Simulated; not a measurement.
# Spin waves in CrAgO₂

CrAgO₂ in the trigonal space group R3̄m, a = 2.985 Å and c = 18.510 Å. Magnons computed with PBEsol with a Hubbard term (U − J = 3.5 eV on Cr, a chosen value on which the result depends), from exchange couplings between the atomic moments.

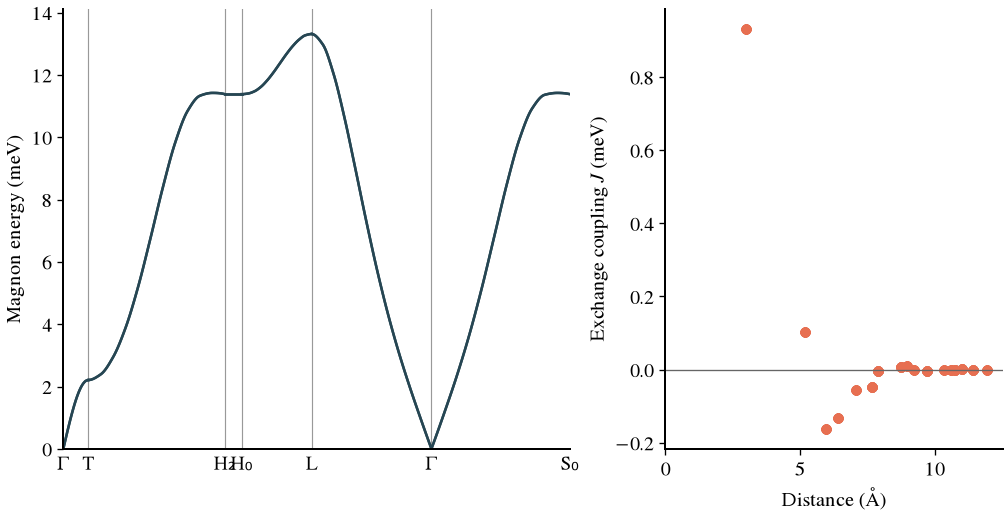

The order computed is antiferromagnetic, with moments of 2.49 μB on Cr. Of the magnetic orders that were compared for this material it has the lowest energy; the real crystal may still order differently. Two branches, one for each magnetic atom of the cell and coinciding, reach up to 13.3 meV, at L. From Γ towards T the energy starts out roughly in proportion to the wavevector, as it should in an antiferromagnet. The right-hand panel shows the strongest couplings. The largest, 0.9 meV between Cr atoms 2.98 Å apart, favours parallel moments. Energies are minus the sum of J e·e′ over all pairs, each counted twice, with unit vectors e. The energy of a magnon is set by couplings divided by the moment that turns. Here that is 3.0 μB an atom, more than the 2.5 μB inside the region counted as the atom: part of the spin density lies outside it. The path runs in the Brillouin zone of the magnetic cell, which is smaller than that of the crystal. The calculation knows no magnetic anisotropy, which would open a small gap at Γ.

The run (SCF, exchange couplings and bands, from a saved state, PBEsol+U, spin-polarised, CrAgO2, 8 atoms, k-mesh 5×10×10, cutoff 420 eV) took 18 min on 4 threads of Arm Neoverse V1, shared host. The earlier runs whose files it reads are not counted.
